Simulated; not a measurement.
**InH2+ (triplet): correlated methods under varied settings at distance In1–H2 = 6.578 Å**

What do other methods and options give for InH2+ (triplet) at this geometry, and how long do they take?

Program: an electronic-structure code, Gaussian basis. Level of theory: the settings change from run to run. These are calculated values, not measurements.

21 further runs of the same task are left out: 15 that didn't finish, 6 set aside as unsound or not needed.

### 1 What is computed

The geometry derives from a PBE0/def2-TZVP stationary point (not a proven minimum). One bond is set to the value named and the two fragments are kept rigid. No spin-orbit coupling is included. Elements past krypton take def2 core potentials.

3 atoms, charge 1, spin multiplicity 3.

Atoms are counted from 1 here; the program's logs count them from 0.

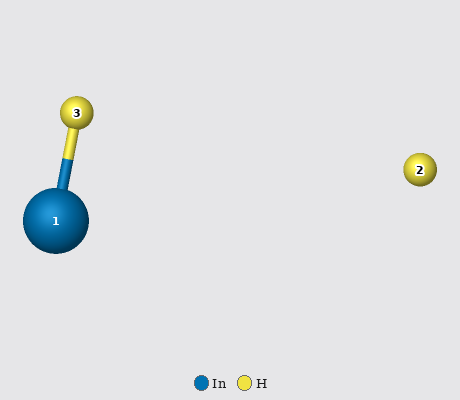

The geometry (indium blue, hydrogen yellow); atoms are numbered from 1 in the order of the file.

Geometry (Å):

```xyz
3
charge 1, multiplicity 3
In    0.0000   -0.0231   -0.0600
H     0.0000    3.8015    5.2919
H     0.0000   -1.1664    1.5398
```

### 2 HF/def2-mTZVP

Input file in.yaml:

```yaml
crystal:
  periodic: [false, false, false]
  atoms:
    - {symbol: In, position_ang: [0.000000, -0.023132, -0.059973]}
    - {symbol: H, position_ang: [0.000000, 3.801506, 5.291870]}
    - {symbol: H, position_ang: [0.000000, -1.166425, 1.539845]}
basis:
  gaussian: {orbitals: def2-mTZVP}
total_charge: 1
magnetization: {spin_polarized: true, initial_magnetization: 2}
hamiltonian: {xc: hf}
accuracy: high
output: {orbitals: {seedname: orbitals}}
```

The run is started by

```bash
> dft run in.yaml --threads 1 --pin off --events-out ev --progress --plain --max-ram 2393MiB
```

What it wrote:

```text
Functional definition: HF
  name "HF"
  cite "Fock, Z. Phys. 61, 126 (1930) doi:10.1007/BF01340294"
  parent pbe
  exchange = exact_x
  correlation = 0
856 factors; integrals over basis functions are off by at most 3.0e-9 eV
mean field evaluation 1: about -5169.8963 eV, gradient 6.0e0 eV
mean field evaluation 2: about -5169.9161 eV, gradient 6.0e0 eV
mean field evaluation 4: about -5170.5897 eV, gradient 1.1e0 eV
mean field evaluation 8: about -5170.6274 eV, gradient 5.1e-3 eV
mean field evaluation 16: about -5170.6274 eV, gradient 2.8e-8 eV
mean field -5170.62736975 eV, -190.0170510614 hartree, gradient 2.8e-8 eV, S^2 2.072716; 0 other end points of the search recorded, 0 dependent functions left out
reference -5170.62736975 eV, -190.0170510614 hartree; 12, 10 occupied and 30, 32 virtual orbitals, 856 factors
Total energy: -5170.62736975 eV, -190.0170510614 hartree
```

Run time: 0.84 s. Hardware: 1 thread of Arm Neoverse V2, shared host.

From the report: ⟨S²⟩ of the determinant 2.073 (pure triplet: 2.00).

### 3 CCSD/def2-mTZVP

in.yaml: that of step 2 with these lines changed.

```diff
@@ -7,7 +7,7 @@
 basis:
-  gaussian: {orbitals: def2-mTZVP}
+  gaussian: {orbitals: def2-mTZVP, fitting: {mean_field: def2-universal-jkfit}}
 total_charge: 1
 magnetization: {spin_polarized: true, initial_magnetization: 2}
-hamiltonian: {xc: hf}
-accuracy: high
-output: {orbitals: {seedname: orbitals}}
+hamiltonian: {xc: {name: PBE}}
+correlation: {method: ccsd, electrons: outside_noble_gas}
+scf: {lower_state_search: off}
```

The command is unchanged.

What it wrote, cut to the lines that bear on the results:

```text
Functional definition: PBE
  name "PBE"
  cite "Perdew, Burke & Ernzerhof, Phys. Rev. Lett. 77, 3865 (1996) doi:10.1103/PhysRevLett.77.3865"
  parent pbe
[...]
254 factors; integrals over basis functions are off by at most 1.5e0 eV
[...]
mean field -5195.20318467 eV, -190.9201956014 hartree, gradient 3.3e-6 eV, S^2 2.008349; 0 other end points of the search recorded, 0 dependent functions left out
9 core orbitals not correlated: weight in the atoms' cores, before any rotation towards them, 0.997 or more for the frozen orbitals, at most 0.003 for the correlated occupied ones
reference -5170.12452946 eV, -189.9985720212 hartree; 3, 1 occupied and 30, 32 virtual orbitals, 254 factors
second order -0.71170284 eV of doubles, -0.17254516 eV of singles
cycle   1  -1.09125188 eV  change   -2.1e-1 eV  update   5.0e-2
[...]
cycle  10  -1.22589517 eV  change    4.5e-6 eV  update   1.6e-6
Total energy: -5171.35042463 eV, -190.0436228379 hartree
Checks for a lower state left out: stability, starts, cluster_reference, orbital_swaps, neighbouring_geometries, increment
```

It took 0.57 s on 1 thread of Arm Neoverse V2, shared host.

From the report: ⟨S²⟩ of the determinant 2.008 (pure triplet: 2.00); correlation -1.2259 eV; T1 0.032; largest double amplitude 0.11. The orbitals are Kohn-Sham ones, so correlation energy and T1 don't compare with those on Hartree-Fock orbitals.

### 4 HF/def2-SVPD

Input file in.yaml:

```yaml
crystal:
  periodic: [false, false, false]
  atoms:
    - {symbol: In, position_ang: [0.000000, -0.023132, -0.059973]}
    - {symbol: H, position_ang: [0.000000, 3.801506, 5.291870]}
    - {symbol: H, position_ang: [0.000000, -1.166425, 1.539845]}
basis:
  gaussian: {orbitals: def2-SVPD}
total_charge: 1
magnetization: {spin_polarized: true, initial_magnetization: 2}
hamiltonian: {xc: hf}
output: {orbitals: {seedname: orbitals}}
```

Launched as before.

What it wrote:

```text
Functional definition: HF
  name "HF"
  cite "Fock, Z. Phys. 61, 126 (1930) doi:10.1007/BF01340294"
  parent pbe
  exchange = exact_x
  correlation = 0
584 factors; integrals over basis functions are off by at most 2.8e-4 eV
mean field evaluation 1: about -5169.8925 eV, gradient 5.8e0 eV
mean field evaluation 2: about -5169.8968 eV, gradient 5.8e0 eV
mean field evaluation 4: about -5170.5273 eV, gradient 1.1e0 eV
mean field evaluation 8: about -5170.5592 eV, gradient 9.1e-2 eV
mean field -5170.55974229 eV, -190.0145657977 hartree, gradient 1.5e-5 eV, S^2 2.069582; 0 other end points of the search recorded, 0 dependent functions left out
reference -5170.55974229 eV, -190.0145657977 hartree; 12, 10 occupied and 36, 38 virtual orbitals, 584 factors
Total energy: -5170.55974229 eV, -190.0145657977 hartree
```

It took 0.45 s on 1 thread of Arm Neoverse V2, shared host.

From the report: ⟨S²⟩ of the determinant 2.070 (pure triplet: 2.00).

### 5 BCCD on UHF/def2-mTZVP

in.yaml: that of step 4 with these lines changed.

```diff
@@ -7,6 +7,7 @@
 basis:
-  gaussian: {orbitals: def2-SVPD}
+  gaussian: {orbitals: def2-mTZVP}
 total_charge: 1
 magnetization: {spin_polarized: true, initial_magnetization: 2}
-hamiltonian: {xc: hf}
-output: {orbitals: {seedname: orbitals}}
+correlation: {method: bccd, electrons: outside_noble_gas}
+scf: {lower_state_search: off}
+output: {forces: true}
```

Launched as before.

What it wrote, cut to the lines that bear on the results:

```text
Functional definition: HF
  name "HF"
  cite "Fock, Z. Phys. 61, 126 (1930) doi:10.1007/BF01340294"
  parent pbe
[...]
509 factors; integrals over basis functions are off by at most 1.6e-4 eV
[...]
mean field -5170.62734955 eV, -190.0170503187 hartree, gradient 3.3e-6 eV, S^2 2.072716; 0 other end points of the search recorded, 0 dependent functions left out
9 core orbitals not correlated: weight in the atoms' cores, before any rotation towards them, 0.997 or more for the frozen orbitals, at most 0.002 for the correlated occupied ones
reference -5170.62734955 eV, -190.0170503187 hartree; 3, 1 occupied and 30, 32 virtual orbitals, 509 factors
second order -0.58081554 eV of doubles, -0.00000000 eV of singles
cycle   1  -0.77464686 eV  change   -1.9e-1 eV  update   5.4e-2
[...]
cycle  11  -0.95388358 eV  change   -1.3e-6 eV  update   7.5e-7
[...]
Total energy: -5171.58123313 eV, -190.0521048939 hartree
Atom 0 at     0.000000    -0.023132    -0.059973 Å, force     0.000000    -0.098038     0.137611 eV/Å
Atom 1 at     0.000000     3.801506     5.291870 Å, force     0.000000    -0.000159    -0.000218 eV/Å
Atom 2 at     0.000000    -1.166425     1.539845 Å, force     0.000000     0.098197    -0.137393 eV/Å
Dipole moment:    -0.000000    -0.089497    -0.083825 e Å
Checks for a lower state left out: starts, cluster_reference, orbital_swaps, neighbouring_geometries, increment
```

It took 1.5 s on 1 thread of Arm Neoverse V2, shared host.

From the report: ⟨S²⟩ of the determinant 2.073 (pure triplet: 2.00); correlation -0.9539 eV; largest double amplitude 0.10.

### 6 NEVPT2(2,4)/def2-SVPD

Input file in.yaml:

```yaml
crystal:
  periodic: [false, false, false]
  atoms:
    - {symbol: In, position_ang: [0.000000, -0.023132, -0.059973]}
    - {symbol: H, position_ang: [0.000000, 3.801506, 5.291870]}
    - {symbol: H, position_ang: [0.000000, -1.166425, 1.539845]}
basis:
  gaussian: {orbitals: def2-SVPD, point_charges: [{charge: 1.00, position_ang: [3.699, -0.561, 0.124]}]}
total_charge: 1
magnetization: {spin_polarized: false, initial_magnetization: 2}
correlation: {method: sc_nevpt2, electrons: outside_noble_gas, active_space: {window: {electrons: 2, orbitals: 4}}}
output: {forces: true}
```

Same command.

What it wrote, cut to the lines that bear on the results:

```text
Functional definition: HF
  name "HF"
  cite "Fock, Z. Phys. 61, 126 (1930) doi:10.1007/BF01340294"
  parent pbe
[...]
584 factors; integrals over basis functions are off by at most 2.8e-4 eV
[...]
mean field -5166.57690988 eV, -189.8681994066 hartree, gradient 8.1e-7 eV, S^2 2.000000; 0 other end points of the search recorded, 0 dependent functions left out
reference -5166.57690988 eV, -189.8681994066 hartree; 12, 10 occupied and 36, 38 virtual orbitals, 584 factors
state -5166.57696232 eV, -189.8682013336 hartree
state -5166.57696232 eV, -189.8682013336 hartree; corrected -5167.49684334 eV, -189.9020063374 hartree
WARN: 2 active orbitals are nearly empty or full. The corrections depend on them more than the energy does, and are more stable in an active space without them
[...]
Total energy: -5167.49684334 eV, -189.9020063374 hartree
Atom 0 at     0.000000    -0.023132    -0.059973 Å, force    -0.857064    -0.478592     0.818775 eV/Å
Atom 1 at     0.000000     3.801506     5.291870 Å, force     0.000036     0.001696    -0.002722 eV/Å
Atom 2 at     0.000000    -1.166425     1.539845 Å, force     0.018830     0.604561    -0.865937 eV/Å
Dipole moment:    -0.329304     0.000362    -0.125632 e Å
```

Wall time 7 s (1 thread of Arm Neoverse V2, shared host).

From the report: 16 determinants; active occupations 1.00, 1.00, 0.00, 0.00. The report marks this result as in doubt.

### 7 NEVPT2(2,5)/def2-mTZVP

Input file in.yaml:

```yaml
crystal:
  periodic: [false, false, false]
  atoms:
    - {symbol: In, position_ang: [0.000000, -0.023132, -0.059973]}
    - {symbol: H, position_ang: [0.000000, 3.801506, 5.291870]}
    - {symbol: H, position_ang: [0.000000, -1.166425, 1.539845]}
basis:
  gaussian: {orbitals: def2-mTZVP}
total_charge: 1
magnetization: {spin_polarized: false, initial_magnetization: 2}
correlation: {method: sc_nevpt2, electrons: outside_noble_gas, active_space: {window: {electrons: 2, orbitals: 5}}}
```

Launched as before.

What it wrote, cut to the lines that bear on the results:

```text
Functional definition: HF
  name "HF"
  cite "Fock, Z. Phys. 61, 126 (1930) doi:10.1007/BF01340294"
  parent pbe
[...]
509 factors; integrals over basis functions are off by at most 1.6e-4 eV
[...]
mean field -5170.29132852 eV, -190.0047017739 hartree, gradient 5.0e-6 eV, S^2 2.000000; 2 other end points of the search recorded, 0 dependent functions left out
reference -5170.29132852 eV, -190.0047017739 hartree; 12, 10 occupied and 30, 32 virtual orbitals, 509 factors
state -5170.29132906 eV, -190.0047017936 hartree
state -5170.29132906 eV, -190.0047017936 hartree; corrected -5171.19882883 eV, -190.0380517950 hartree
WARN: 3 active orbitals are nearly empty or full. The corrections depend on them more than the energy does, and are more stable in an active space without them
Total energy: -5171.19882883 eV, -190.0380517950 hartree
```

It took 6 s on 1 thread of Arm Neoverse V2, shared host.

From the report: 17 determinants; active occupations 1.00, 1.00, 0.00, 0.00, 0.00. The report marks this result as in doubt.

### 8 HF/def2-SVP

Input file in.yaml:

```yaml
crystal:
  periodic: [false, false, false]
  atoms:
    - {symbol: In, position_ang: [0.000000, -0.023132, -0.059973]}
    - {symbol: H, position_ang: [0.000000, 3.801506, 5.291870]}
    - {symbol: H, position_ang: [0.000000, -1.166425, 1.539845]}
basis:
  gaussian: {orbitals: def2-SVP}
total_charge: 1
magnetization: {spin_polarized: false, initial_magnetization: 2}
hamiltonian: {xc: hf, pseudopotentials: {relativity: scalar}}
output: {forces: true, orbitals: {seedname: orbitals}}
```

The command is unchanged.

What it wrote, cut to the lines that bear on the results:

```text
Functional definition: HF
  name "HF"
  cite "Fock, Z. Phys. 61, 126 (1930) doi:10.1007/BF01340294"
  parent pbe
[...]
441 factors; integrals over basis functions are off by at most 5.5e-4 eV
[...]
mean field -5170.21709945 eV, -190.0019739058 hartree, gradient 2.8e-5 eV, S^2 2.000000; 0 other end points of the search recorded, 0 dependent functions left out
[...]
reference -5170.21709945 eV, -190.0019739058 hartree; 12, 10 occupied and 24, 26 virtual orbitals, 441 factors
Total energy: -5170.21709945 eV, -190.0019739058 hartree
Relativity: scalar
Atom 0 at     0.000000    -0.023132    -0.059973 Å, force     0.000000     0.094885    -0.132133 eV/Å
Atom 1 at     0.000000     3.801506     5.291870 Å, force    -0.000000    -0.000243    -0.000331 eV/Å
Atom 2 at     0.000000    -1.166425     1.539845 Å, force    -0.000000    -0.094642     0.132464 eV/Å
Dipole moment:     0.000000    -0.108115    -0.055321 e Å
```

Wall time 0.36 s (1 thread of Arm Neoverse V2, shared host).

### 9 MP2 on UHF/def2-mTZVP

Input file in.yaml:

```yaml
crystal:
  periodic: [false, false, false]
  atoms:
    - {symbol: In, position_ang: [0.000000, -0.023132, -0.059973]}
    - {symbol: H, position_ang: [0.000000, 3.801506, 5.291870]}
    - {symbol: H, position_ang: [0.000000, -1.166425, 1.539845]}
basis:
  gaussian: {orbitals: def2-mTZVP, fitting: {mean_field: def2-universal-jkfit}}
total_charge: 1
magnetization: {spin_polarized: true, initial_magnetization: 2}
correlation: {method: mp2, electrons: valence}
```

Same command.

What it wrote:

```text
Functional definition: HF
  name "HF"
  cite "Fock, Z. Phys. 61, 126 (1930) doi:10.1007/BF01340294"
  parent pbe
  exchange = exact_x
  correlation = 0
254 factors; integrals over basis functions are off by at most 1.5e0 eV
mean field evaluation 1: about -5169.9182 eV, gradient 6.0e0 eV
mean field evaluation 2: about -5170.4711 eV, gradient 2.5e0 eV
mean field evaluation 4: about -5170.6224 eV, gradient 3.5e-1 eV
mean field evaluation 8: about -5170.6272 eV, gradient 1.8e-6 eV
mean field -5170.62721009 eV, -190.0170451939 hartree, gradient 1.8e-6 eV, S^2 2.072692; 0 other end points of the search recorded, 0 dependent functions left out
4 core orbitals not correlated: weight in the atoms' cores, before any rotation towards them, 1.000 or more for the frozen orbitals, at most 0.000 for the correlated occupied ones
reference -5170.62721009 eV, -190.0170451939 hartree; 8, 6 occupied and 30, 32 virtual orbitals, 254 factors
second order -2.11610971 eV of doubles, -0.00000000 eV of singles
Total energy: -5172.74331980 eV, -190.0948107913 hartree
```

Wall time 0.15 s (1 thread of Arm Neoverse V2, shared host).

From the report: ⟨S²⟩ of the determinant 2.073 (pure triplet: 2.00).

### 10 NEVPT4(SD)(4,6)/def2-mTZVP

Input file in.yaml:

```yaml
crystal:
  periodic: [false, false, false]
  atoms:
    - {symbol: In, position_ang: [0.000000, -0.023132, -0.059973]}
    - {symbol: H, position_ang: [0.000000, 3.801506, 5.291870]}
    - {symbol: H, position_ang: [0.000000, -1.166425, 1.539845]}
basis:
  gaussian: {orbitals: def2-mTZVP}
total_charge: 1
magnetization: {spin_polarized: false, initial_magnetization: 2}
correlation: {method: fic_nevpt4_sd, electrons: outside_noble_gas, active_space: {window: {electrons: 4, orbitals: 6}}}
scf: {lower_state_search: light}
```

Same command.

What it wrote:

```text
Functional definition: HF
  name "HF"
  cite "Fock, Z. Phys. 61, 126 (1930) doi:10.1007/BF01340294"
  parent pbe
  exchange = exact_x
  correlation = 0
509 factors; integrals over basis functions are off by at most 1.6e-4 eV
mean field evaluation 1: about -5169.7936 eV, gradient 5.8e0 eV
mean field evaluation 2: about -5169.8042 eV, gradient 5.9e0 eV
mean field evaluation 4: about -5170.2506 eV, gradient 8.4e-1 eV
mean field evaluation 8: about -5170.2669 eV, gradient 4.2e-1 eV
mean field evaluation 16: about -5170.2890 eV, gradient 3.0e-1 eV
mean field evaluation 32: about -5170.2913 eV, gradient 5.0e-6 eV
mean field -5170.29132852 eV, -190.0047017739 hartree, gradient 5.0e-6 eV, S^2 2.000000; 2 other end points of the search recorded, 0 dependent functions left out
reference -5170.29132852 eV, -190.0047017739 hartree; 12, 10 occupied and 30, 32 virtual orbitals, 509 factors
state -5171.39628239 eV, -190.0453080795 hartree
state -5171.39628239 eV, -190.0453080795 hartree; corrected -5171.57771935 eV, -190.0519757649 hartree
Total energy: -5171.57771935 eV, -190.0519757649 hartree
```

It took 0.96 s on 1 thread of Arm Neoverse V2, shared host.

From the report: 125 determinants; active occupations 1.92, 1.00, 0.99, 0.05, 0.02, 0.02.

### 11 The runs in one table

 † marks a result that the program doubts.

```tsv
level	correlated	functions	energy (eV)	time
HF/def2-mTZVP		42	-5170.6274	0.84 s
CCSD/def2-mTZVP (on PBE orbitals)	outside noble gas	42	-5171.3504	0.57 s
HF/def2-SVPD		48	-5170.5597	0.45 s
BCCD on UHF/def2-mTZVP	outside noble gas	42	-5171.5812	1.5 s
NEVPT2(2,4)/def2-SVPD (beside a point charge) †	outside noble gas	48	-5167.4968	7 s
NEVPT2(2,5)/def2-mTZVP †	outside noble gas	42	-5171.1988	6 s
HF/def2-SVP (relativity set)		36	-5170.2171	0.36 s
MP2 on UHF/def2-mTZVP	valence	42	-5172.7433	0.15 s
NEVPT4(SD)(4,6)/def2-mTZVP	outside noble gas	42	-5171.5777	0.96 s
```

### 12 Results

| quantity | value |
| --- | --- |
| runs | 9 |
| quickest | MP2 on UHF/def2-mTZVP, 0.15 s |
| slowest | NEVPT2(2,4)/def2-SVPD (beside a point charge) †, 7 s |

What this shows: Total energies in different bases, with other cores or another treatment of relativity can't be set against each other. NEVPT2(2,4)/def2-SVPD (beside a point charge) † took 47 times as long as MP2 on UHF/def2-mTZVP; the jobs differ in more than the method.
